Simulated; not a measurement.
# Geometry relaxation, with input and output: Mo10Cl (part 1 of 3)

Mo10Cl (slab, 22 atoms in the cell), computed with DFT PBE+D3(BJ), scalar-relativistic, plane waves, PAW, no spin polarisation.

The structure derives from an entry of the Crystallography Open Database. The input holds or restrains some coordinates. Forces given for the steps count only the free coordinates. It belongs to a series of runs on one base structure; here: 1 Cl2 a cell, tilted, over a top Mo site.

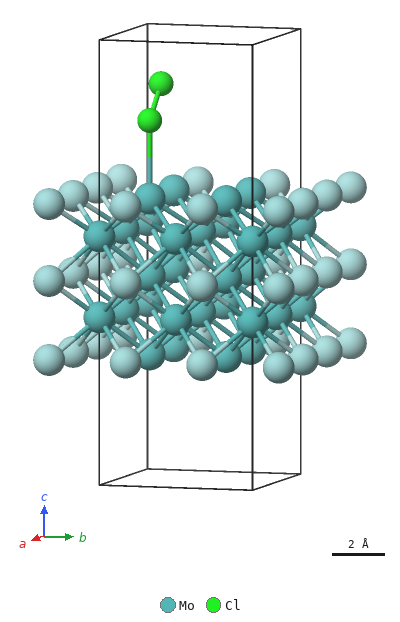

Fig. 1: The input geometry (ball-and-stick view of the cell of the calculation, with the vacuum cut short, seen slightly off an axis; neighbours outside the cell are drawn fainter). An atom can appear more than once, as a periodic image.

**Results in brief**

| quantity | value |
| --- | --- |
| outcome | converged under the restraints of the input |
| electrons treated | 294 |
| free energy | −101279.5784 eV |
| work function, top face | 4.82 eV |
| work function, bottom face | 4.03 eV |
| Fermi energy | 4.007 eV |
| gap on the k-point mesh | none (metallic) |
| final volume | 1001.50 Å³ |
| work function (upper face) | 4.82 eV |
| largest force (length of the vector) at the end, held atoms and coordinates included | 1.056 eV/Å |
| hardware | 4 threads of AMD EPYC (Zen 5), 32 GiB of memory available, shared host |
| wall time | 6.4 min (CPU time 25 min) |
| peak memory | 3.5 GiB |

The program warns: the exchange-correlation potential is rough where the density is thin.

**Input**
```yaml
crystal:
  lattice:
    - [6.2604336858, 0.0, 0.0]
    - [0.0, 6.2604336858, 0.0]
    - [0.0, 0.0, 25.5529336858]
  atoms:
    - { symbol: Mo, position: [0.25, 0.75, 0.3130755982] }
    - { symbol: Mo, position: [0.25, 0.25, 0.3130755982] }
    - { symbol: Mo, position: [0.75, 0.75, 0.3130755982] }
    - { symbol: Mo, position: [0.75, 0.25, 0.3130755982] }
    - { symbol: Mo, position: [0.5, 0.5, 0.3743252551] }
    - { symbol: Mo, position: [0.5, 0.0, 0.3743252551] }
    - { symbol: Mo, position: [0.0, 0.5, 0.3743252551] }
    - { symbol: Mo, position: [0.0, 0.0, 0.3743252551] }
    - { symbol: Mo, position: [0.75, 0.25, 0.4344358705] }
    - { symbol: Mo, position: [0.75, 0.75, 0.4344358705] }
    - { symbol: Mo, position: [0.25, 0.25, 0.4344358705] }
    - { symbol: Mo, position: [0.25, 0.75, 0.4344358705] }
    - { symbol: Mo, position: [0.0, 0.0, 0.4986807011] }
    - { symbol: Mo, position: [0.0, 0.5, 0.4986807011] }
    - { symbol: Mo, position: [0.5, 0.0, 0.4986807011] }
    - { symbol: Mo, position: [0.5, 0.5, 0.4986807011] }
    - { symbol: Mo, position: [0.25, 0.75, 0.552557697] }
    - { symbol: Mo, position: [0.25, 0.25, 0.552557697] }
    - { symbol: Mo, position: [0.75, 0.75, 0.552557697] }
    - { symbol: Mo, position: [0.75, 0.25, 0.552557697] }
    - { symbol: Cl, position: [0.75, 0.25, 0.6723091133] }
    - { symbol: Cl, position: [0.5066092334, 0.247790468, 0.7228903896] }
basis:
  ecutwfc: 420
kpoints:
  mp_grid: { grid: [3, 3, 1] }
hamiltonian:
  xc: pbe
  dispersion: d3bj
scf:
  occupations: { method: gaussian, width: 0.1 }
output:
  forces: true
  eigenvalues: true
  write_density: true
  write_potential: true
  elf: true
  volumetric_format: npy
relax:
  adjacent_minimum: "off"
  f_tol: 0.04
  max_steps: 100
  constraints: [{ sites: [0, 1, 2, 3, 4, 5, 6, 7] }]
efield:
  axis: 3
  dipole_correction: true
  ramp_width: 0.04
```

Launch command:
```bash
dft run input.yaml --threads 4 --pin off --max-ram 10240MiB --backend cpu --events-out ev --progress --plain --runs-dir out
```

**Output**
```
Engine: dft, x86_64-unknown-linux-gnu
Pseudopotentials: kind: paw
Pseudopotential: Mo, paw, valence charge 14, recommended cutoff 420 eV (normal), Mo.paw
Pseudopotential: Cl, paw, valence charge 7, recommended cutoff 420 eV (normal), Cl.paw
Functional definition: PBE
  parameter kappa = 0.804
  parameter beta = 0.06672455060314922
  exchange = pbe_x(kappa = kappa, mu = beta*pi^2/3)
  correlation = pbe_c(beta = beta)
Crystal: 22 atoms, lattice volume = 1001.497 Å³
Basis set: ecut = 420 eV, 19625 PW (Γ), exchange–correlation on 90×90×360 points (8 copies of the dense FFT grid, shifted against one another)
Bands: 177, of which v1, the nominal top of the filled ones, is band 147 counted from 1 (146 counted from 0)
Symmetry: 1 space group operations
Space group: P1 (ITA 1), of the structure as read, at distance tolerance 1.0e-4 Å
k-points: 5 of 9 (time reversal used)
Non-local potential: Mo, projectors of the file, l = 0: 3, l = 1: 2, l = 2: 2, l = 3: 1
Non-local potential: Cl, projectors of the file, l = 0: 2, l = 1: 2, l = 2: 2
PAW form: soft (Blöchl's): semilocal exchange-correlation on the pseudo side does not see the compensation charge
PAW one-centre angular grid: Mo, 590 points (default); XC on 64 Gauss nodes
PAW one-centre angular grid: Cl, 110 points (default); XC on 64 Gauss nodes
Initial density: superposition of atomic densities (neutral atoms: chi_scale 0, normalization atom), corrected by the library's trained network
Initial wavefunctions: pseudopotential atomic-orbital guess
Functional: x = pbe(κ = 0.804, μ = 0.2195149727645171), c = pbe(β = 0.06672455060314922)
SCF iter   1: F=—  HF=-101273.689176 eV  |F-HF|=—  |Δ(HF+E_count)|=         —  Δρ=9.78e-3  dr2=6.34e0  ethr=1.77e-3  p=-0.136 e·Å  D=-2.45e-2 V/Å  ΔV_dip=0.63 eV  dr2_dipole=1.81e0  V_vac-E_F(+/−)=4.67/4.05 eV  ⟨swp⟩=8.8  Hψ=4166  notcnv=0
efield: sawtooth ramp at fractional position 0.9980 (placed from the atoms, in the widest stretch of the axis that holds none; the zero of the levels goes with the place), width 0.0400; the density the first Hamiltonian is built on has a dipole p = -0.136 e·Å; the dipole correction subtracts the counter field D = -2.45e-2 V/Å, which shifts the + side's vacuum level by +0.63 eV against the − side's; the planar-averaged density in the ramp window peaks in size at 1.3e-5 e/Å³
preconditioner: auto → LDOS  [metal: Δε(μ)=0.050 eV  Ē_g=4.274 eV  σ=0.100 eV  W_gap=0.28  n_scr=166 (ndim 8)  ℏωp=13.6 eV  f_vac=0.564  D(μ)=28.10/eV (n_scr^D=190)  β→1.0]
SCF iter   2: F=—  HF=-101273.470571 eV  |F-HF|=—  |Δ(HF+E_count)|=   2.19e-1  Δρ=4.53e-3  dr2=5.23e-1  ethr=1.77e-3  p=-0.173 e·Å  D=-3.13e-2 V/Å  ΔV_dip=0.80 eV  dr2_dipole=4.29e-2  V_vac-E_F(+/−)=4.79/3.99 eV  ⟨swp⟩=2.0  Hψ=1057  notcnv=0  defer=82
SCF iter   3: F=—  HF=-101273.491529 eV  |F-HF|=—  |Δ(HF+E_count)|=   2.10e-2  Δρ=4.77e-3  dr2=6.57e-1  ethr=1.78e-4  p=-0.177 e·Å  D=-3.20e-2 V/Å  ΔV_dip=0.82 eV  dr2_dipole=5.09e-4  V_vac-E_F(+/−)=4.84/4.02 eV  ⟨swp⟩=2.8  Hψ=1354  notcnv=0  defer=91
SCF iter   4: F=—  HF=-101273.435854 eV  |F-HF|=—  |Δ(HF+E_count)|=   5.57e-2  Δρ=8.92e-4  dr2=2.30e-2  ethr=1.78e-4  p=-0.178 e·Å  D=-3.21e-2 V/Å  ΔV_dip=0.82 eV  dr2_dipole=5.07e-4  V_vac-E_F(+/−)=4.84/4.02 eV  ⟨swp⟩=2.0  Hψ=1111  notcnv=0  defer=91
SCF iter   5: F=—  HF=-101273.434247 eV  |F-HF|=—  |Δ(HF+E_count)|=   1.61e-3  Δρ=2.00e-4  dr2=1.32e-3  ethr=7.82e-6  p=-0.178 e·Å  D=-3.22e-2 V/Å  ΔV_dip=0.82 eV  dr2_dipole=6.55e-7  V_vac-E_F(+/−)=4.85/4.03 eV  ⟨swp⟩=2.4  Hψ=1198  notcnv=0  defer=66
SCF iter   6: F=—  HF=-101273.434431 eV  |F-HF|=—  |Δ(HF+E_count)|=   1.84e-4  Δρ=1.16e-4  dr2=5.07e-4  ethr=4.49e-7  p=-0.177 e·Å  D=-3.20e-2 V/Å  ΔV_dip=0.82 eV  dr2_dipole=1.47e-5  V_vac-E_F(+/−)=4.86/4.04 eV  ⟨swp⟩=2.4  Hψ=1228  notcnv=0  defer=61
SCF iter   7: F=—  HF=-101273.434423 eV  |F-HF|=—  |Δ(HF+E_count)|=   8.29e-6  Δρ=4.72e-5  dr2=7.37e-5  ethr=1.72e-7  p=-0.177 e·Å  D=-3.19e-2 V/Å  ΔV_dip=0.82 eV  dr2_dipole=9.88e-6  V_vac-E_F(+/−)=4.86/4.04 eV  ⟨swp⟩=2.0  Hψ=1123  notcnv=0  defer=61
SCF iter   8: F=-101273.434417 eV  HF=-101273.434421 eV  |F-HF|=3.96e-6  |Δ(HF+E_count)|=   1.20e-6  Δρ=1.97e-5  dr2=1.09e-5  ethr=1.36e-8  p=-0.176 e·Å  D=-3.19e-2 V/Å  ΔV_dip=0.81 eV  dr2_dipole=7.09e-7  V_vac-E_F(+/−)=4.86/4.05 eV  ⟨swp⟩=25.2  Hψ=10490  notcnv=0
SCF 1 converged in 8 iterations: F = -101273.434417 eV  dr2 = 1.09e-5
  greatest PAW one-centre occupation: 0.998 electrons in one spin orbital (limit 2), on the Mo atom at site 16 (counted from 0), in its partial waves of l = 0
relax step   1: F+E_penalty+E_count = -101273.43441744 eV  Δ(F+E_penalty+E_count) = +0.000e0 eV  max|allowed force component| = 2.167e0 eV/Å  Δτ_max = 0.0000 Å  (8 SCF iters, dr2 threshold 4.00e-5 eV, accepted)
Initial density: handed on by an earlier stage of this run
Initial wavefunctions: those handed on with the density
iter 1 solved again at ethr=3.06e-3 eV; its pass at ethr=3.10e-3 eV (dr2=8.99e0 eV) is discarded
SCF iter   1: F=—  HF=-101274.403799 eV  |F-HF|=—  |Δ(HF+E_count)|=         —  Δρ=1.20e-2  dr2=9.94e0  ethr=3.06e-3  p=-0.176 e·Å  D=-3.19e-2 V/Å  ΔV_dip=0.81 eV  dr2_dipole=4.90e0  V_vac-E_F(+/−)=4.89/4.08 eV  ⟨swp⟩=1.0  Hψ=2898  notcnv=0  defer=68
efield: sawtooth ramp at fractional position 0.9980 (handed on by an earlier solve), width 0.0400; the density the first Hamiltonian is built on has a dipole p = -0.176 e·Å; the dipole correction subtracts the counter field D = -3.19e-2 V/Å, which shifts the + side's vacuum level by +0.81 eV against the − side's; the planar-averaged density in the ramp window peaks in size at 2.5e-6 e/Å³
preconditioner: auto → LDOS  [metal: Δε(μ)=0.023 eV  Ē_g=4.223 eV  σ=0.100 eV  W_gap=0.13  n_scr=166 (ndim 8)  ℏωp=13.6 eV  f_vac=0.564  D(μ)=29.29/eV (n_scr^D=222)  β→1.0]
SCF iter   2: F=—  HF=-101274.069519 eV  |F-HF|=—  |Δ(HF+E_count)|=   3.34e-1  Δρ=5.48e-3  dr2=1.25e0  ethr=3.06e-3  p=-0.374 e·Å  D=-6.76e-2 V/Å  ΔV_dip=1.73 eV  dr2_dipole=4.55e-1  V_vac-E_F(+/−)=5.77/4.04 eV  ⟨swp⟩=2.8  Hψ=1200  notcnv=0  defer=68
SCF iter   3: F=—  HF=-101273.986006 eV  |F-HF|=—  |Δ(HF+E_count)|=   8.35e-2  Δρ=2.16e-3  dr2=1.49e-1  ethr=4.24e-4  p=-0.351 e·Å  D=-6.35e-2 V/Å  ΔV_dip=1.62 eV  dr2_dipole=4.65e-2  V_vac-E_F(+/−)=5.67/4.05 eV  ⟨swp⟩=2.0  Hψ=1405  notcnv=0  defer=84
SCF iter   4: F=—  HF=-101273.973224 eV  |F-HF|=—  |Δ(HF+E_count)|=   1.28e-2  Δρ=9.36e-4  dr2=3.03e-2  ethr=5.07e-5  p=-0.332 e·Å  D=-6.00e-2 V/Å  ΔV_dip=1.53 eV  dr2_dipole=6.58e-3  V_vac-E_F(+/−)=5.58/4.05 eV  ⟨swp⟩=3.0  Hψ=1224  notcnv=0  defer=84
SCF iter   5: F=—  HF=-101273.971135 eV  |F-HF|=—  |Δ(HF+E_count)|=   2.09e-3  Δρ=5.44e-4  dr2=1.13e-2  ethr=1.03e-5  p=-0.325 e·Å  D=-5.87e-2 V/Å  ΔV_dip=1.50 eV  dr2_dipole=2.29e-3  V_vac-E_F(+/−)=5.56/4.06 eV  ⟨swp⟩=2.6  Hψ=1227  notcnv=0  defer=84
SCF iter   6: F=—  HF=-101273.970532 eV  |F-HF|=—  |Δ(HF+E_count)|=   6.02e-4  Δρ=2.24e-4  dr2=2.39e-3  ethr=3.84e-6  p=-0.325 e·Å  D=-5.88e-2 V/Å  ΔV_dip=1.50 eV  dr2_dipole=1.16e-3  V_vac-E_F(+/−)=5.56/4.06 eV  ⟨swp⟩=2.4  Hψ=1126  notcnv=0  defer=84
SCF iter   7: F=—  HF=-101273.970413 eV  |F-HF|=—  |Δ(HF+E_count)|=   1.19e-4  Δρ=8.62e-5  dr2=2.03e-4  ethr=8.14e-7  p=-0.327 e·Å  D=-5.91e-2 V/Å  ΔV_dip=1.51 eV  dr2_dipole=1.82e-5  V_vac-E_F(+/−)=5.57/4.06 eV  ⟨swp⟩=2.0  Hψ=1160  notcnv=0  defer=84
SCF iter   8: F=-101273.970404 eV  HF=-101273.970409 eV  |F-HF|=5.29e-6  |Δ(HF+E_count)|=   3.97e-6  Δρ=2.74e-5  dr2=1.29e-5  ethr=3.40e-8  p=-0.327 e·Å  D=-5.92e-2 V/Å  ΔV_dip=1.51 eV  dr2_dipole=9.44e-7  V_vac-E_F(+/−)=5.57/4.06 eV  ⟨swp⟩=25.2  Hψ=10104  notcnv=0
SCF 2 converged in 8 iterations: F = -101273.970404 eV  dr2 = 1.29e-5
[... from here on the iterations of each SCF are left out, up to the last one ...]
relax step   2: F+E_penalty+E_count = -101273.97040418 eV  Δ(F+E_penalty+E_count) = -5.360e-1 eV  max|allowed force component| = 2.422e0 eV/Å  Δτ_max = 0.1942 Å  (8 SCF iters, dr2 threshold 1.00e-4 eV, accepted)
[... from here on the SCF iterations and repeated set-up lines of each step are left out, up to the last step ...]
SCF 3 converged in 7 iterations: F = -101274.523360 eV  dr2 = 1.22e-5
relax step   3: F+E_penalty+E_count = -101274.52335988 eV  Δ(F+E_penalty+E_count) = -5.530e-1 eV  max|allowed force component| = 2.551e0 eV/Å  Δτ_max = 0.1982 Å  (7 SCF iters, dr2 threshold 1.00e-4 eV, accepted)
SCF 4 converged in 6 iterations: F = -101274.943018 eV  dr2 = 8.39e-5
relax step   4: F+E_penalty+E_count = -101274.94301837 eV  Δ(F+E_penalty+E_count) = -4.197e-1 eV  max|allowed force component| = 1.738e0 eV/Å  Δτ_max = 0.1944 Å  (6 SCF iters, dr2 threshold 1.00e-4 eV, accepted)
SCF 5 converged in 12 iterations: F = -101275.193198 eV  dr2 = 1.03e-5
relax step   5: F+E_penalty+E_count = -101275.19319848 eV  Δ(F+E_penalty+E_count) = -2.502e-1 eV  max|allowed force component| = 1.175e0 eV/Å  Δτ_max = 0.1946 Å  (12 SCF iters, dr2 threshold 1.00e-4 eV, accepted)
SCF 6 converged in 7 iterations: F = -101275.361583 eV  dr2 = 1.47e-5
relax step   6: F+E_penalty+E_count = -101275.36158256 eV  Δ(F+E_penalty+E_count) = -1.684e-1 eV  max|allowed force component| = 4.871e-1 eV/Å  Δτ_max = 0.1949 Å  (7 SCF iters, dr2 threshold 1.00e-4 eV, accepted)
SCF 7 converged in 7 iterations: F = -101275.551911 eV  dr2 = 4.85e-6
relax step   7: F+E_penalty+E_count = -101275.55191058 eV  Δ(F+E_penalty+E_count) = -1.903e-1 eV  max|allowed force component| = 6.895e-1 eV/Å  Δτ_max = 0.1986 Å  (7 SCF iters, dr2 threshold 4.08e-5 eV, accepted)
SCF 8 converged in 6 iterations: F = -101275.819410 eV  dr2 = 4.61e-5
relax step   8: F+E_penalty+E_count = -101275.81940963 eV  Δ(F+E_penalty+E_count) = -2.675e-1 eV  max|allowed force component| = 9.828e-1 eV/Å  Δτ_max = 0.1954 Å  (6 SCF iters, dr2 threshold 8.17e-5 eV, accepted)
SCF 9 converged in 6 iterations: F = -101276.212913 eV  dr2 = 2.61e-5
relax step   9: F+E_penalty+E_count = -101276.21291267 eV  Δ(F+E_penalty+E_count) = -3.935e-1 eV  max|allowed force component| = 1.379e0 eV/Å  Δτ_max = 0.1952 Å  (6 SCF iters, dr2 threshold 1.00e-4 eV, accepted)
SCF 10 converged in 5 iterations: F = -101276.704476 eV  dr2 = 4.77e-5
relax step  10: F+E_penalty+E_count = -101276.70447552 eV  Δ(F+E_penalty+E_count) = -4.916e-1 eV  max|allowed force component| = 1.800e0 eV/Å  Δτ_max = 0.1901 Å  (5 SCF iters, dr2 threshold 1.00e-4 eV, accepted)
SCF 11 converged in 5 iterations: F = -101277.252711 eV  dr2 = 6.20e-5
relax step  11: F+E_penalty+E_count = -101277.25271107 eV  Δ(F+E_penalty+E_count) = -5.482e-1 eV  max|allowed force component| = 2.070e0 eV/Å  Δτ_max = 0.1924 Å  (5 SCF iters, dr2 threshold 1.00e-4 eV, accepted)
SCF 12 converged in 6 iterations: F = -101277.757443 eV  dr2 = 2.33e-5
relax step  12: F+E_penalty+E_count = -101277.75744312 eV  Δ(F+E_penalty+E_count) = -5.047e-1 eV  max|allowed force component| = 1.843e0 eV/Å  Δτ_max = 0.1972 Å  (6 SCF iters, dr2 threshold 1.00e-4 eV, accepted)
SCF 13 converged in 6 iterations: F = -101278.064949 eV  dr2 = 5.31e-5
relax step  13: F+E_penalty+E_count = -101278.06494852 eV  Δ(F+E_penalty+E_count) = -3.075e-1 eV  max|allowed force component| = 5.551e-1 eV/Å  Δτ_max = 0.1985 Å  (6 SCF iters, dr2 threshold 1.00e-4 eV, accepted)
SCF 14 converged in 6 iterations: F = -101278.185062 eV  dr2 = 1.88e-5
relax step  14: F+E_penalty+E_count = -101278.18506196 eV  Δ(F+E_penalty+E_count) = -1.201e-1 eV  max|allowed force component| = 1.863e-1 eV/Å  Δτ_max = 0.2000 Å  (6 SCF iters, dr2 threshold 2.79e-5 eV, accepted)
SCF 15 converged in 7 iterations: F = -101278.219624 eV  dr2 = 2.98e-6
relax step  15: F+E_penalty+E_count = -101278.21962396 eV  Δ(F+E_penalty+E_count) = -3.456e-2 eV  max|allowed force component| = 6.155e-1 eV/Å  Δτ_max = 0.1947 Å  (7 SCF iters, dr2 threshold 3.15e-6 eV, accepted)
SCF 16 converged in 5 iterations: F = -101278.337865 eV  dr2 = 1.77e-5
relax step  16: F+E_penalty+E_count = -101278.33786546 eV  Δ(F+E_penalty+E_count) = -1.182e-1 eV  max|allowed force component| = 4.032e-1 eV/Å  Δτ_max = 0.1954 Å  (5 SCF iters, dr2 threshold 4.27e-5 eV, accepted)
SCF 17 converged in 5 iterations: F = -101278.570952 eV  dr2 = 6.80e-5
relax step  17: F+E_penalty+E_count = -101278.57095154 eV  Δ(F+E_penalty+E_count) = -2.331e-1 eV  max|allowed force component| = 5.648e-1 eV/Å  Δτ_max = 0.1951 Å  (5 SCF iters, dr2 threshold 6.98e-5 eV, accepted)
SCF 18 converged in 6 iterations: F = -101278.819922 eV  dr2 = 1.38e-5
relax step  18: F+E_penalty+E_count = -101278.81992154 eV  Δ(F+E_penalty+E_count) = -2.490e-1 eV  max|allowed force component| = 4.056e-1 eV/Å  Δτ_max = 0.1967 Å  (6 SCF iters, dr2 threshold 1.00e-4 eV, accepted)
SCF 19 converged in 5 iterations: F = -101278.868602 eV  dr2 = 3.86e-5
relax step  19: F+E_penalty+E_count = -101278.86860173 eV  Δ(F+E_penalty+E_count) = -4.868e-2 eV  max|allowed force component| = 3.535e-1 eV/Å  Δτ_max = 0.1948 Å  (5 SCF iters, dr2 threshold 8.49e-5 eV, accepted)
SCF 20 converged in 5 iterations: F = -101278.922297 eV  dr2 = 2.89e-5
relax step  20: F+E_penalty+E_count = -101278.92229734 eV  Δ(F+E_penalty+E_count) = -5.370e-2 eV  max|allowed force component| = 2.305e-1 eV/Å  Δτ_max = 0.2000 Å  (5 SCF iters, dr2 threshold 6.45e-5 eV, accepted)
SCF 21 converged in 6 iterations: F = -101278.991682 eV  dr2 = 2.83e-6
relax step  21: F+E_penalty+E_count = -101278.99168192 eV  Δ(F+E_penalty+E_count) = -6.938e-2 eV  max|allowed force component| = 2.367e-1 eV/Å  Δτ_max = 0.1952 Å  (6 SCF iters, dr2 threshold 2.26e-5 eV, accepted)
SCF 22 converged in 6 iterations: F = -101279.067954 eV  dr2 = 6.93e-6
relax step  22: F+E_penalty+E_count = -101279.06795362 eV  Δ(F+E_penalty+E_count) = -7.627e-2 eV  max|allowed force component| = 3.294e-1 eV/Å  Δτ_max = 0.1998 Å  (6 SCF iters, dr2 threshold 2.38e-5 eV, accepted)
SCF 23 converged in 5 iterations: F = -101279.153080 eV  dr2 = 1.88e-5
relax step  23: F+E_penalty+E_count = -101279.15308000 eV  Δ(F+E_penalty+E_count) = -8.513e-2 eV  max|allowed force component| = 3.811e-1 eV/Å  Δτ_max = 0.1982 Å  (5 SCF iters, dr2 threshold 1.00e-4 eV, accepted)
SCF 24 converged in 5 iterations: F = -101279.232580 eV  dr2 = 1.96e-5
relax step  24: F+E_penalty+E_count = -101279.23258040 eV  Δ(F+E_penalty+E_count) = -7.950e-2 eV  max|allowed force component| = 3.472e-1 eV/Å  Δτ_max = 0.1963 Å  (5 SCF iters, dr2 threshold 1.00e-4 eV, accepted)
SCF 25 converged in 5 iterations: F = -101279.293076 eV  dr2 = 1.14e-5
relax step  25: F+E_penalty+E_count = -101279.29307635 eV  Δ(F+E_penalty+E_count) = -6.050e-2 eV  max|allowed force component| = 2.080e-1 eV/Å  Δτ_max = 0.1949 Å  (5 SCF iters, dr2 threshold 1.00e-4 eV, accepted)
SCF 26 converged in 6 iterations: F = -101279.332354 eV  dr2 = 3.13e-6
relax step  26: F+E_penalty+E_count = -101279.33235375 eV  Δ(F+E_penalty+E_count) = -3.928e-2 eV  max|allowed force component| = 1.489e-1 eV/Å  Δτ_max = 0.2000 Å  (6 SCF iters, dr2 threshold 1.55e-5 eV, accepted)
SCF 27 converged in 7 iterations: F = -101279.353946 eV  dr2 = 5.99e-7
relax step  27: F+E_penalty+E_count = -101279.35394555 eV  Δ(F+E_penalty+E_count) = -2.159e-2 eV  max|allowed force component| = 2.625e-1 eV/Å  Δτ_max = 0.1953 Å  (7 SCF iters, dr2 threshold 7.96e-6 eV, accepted)
SCF 28 converged in 6 iterations: F = -101279.375543 eV  dr2 = 8.08e-6
relax step  28: F+E_penalty+E_count = -101279.37554265 eV  Δ(F+E_penalty+E_count) = -2.160e-2 eV  max|allowed force component| = 1.775e-1 eV/Å  Δτ_max = 0.1919 Å  (6 SCF iters, dr2 threshold 3.53e-5 eV, accepted)
SCF 29 converged in 6 iterations: F = -101279.396351 eV  dr2 = 1.15e-5
```
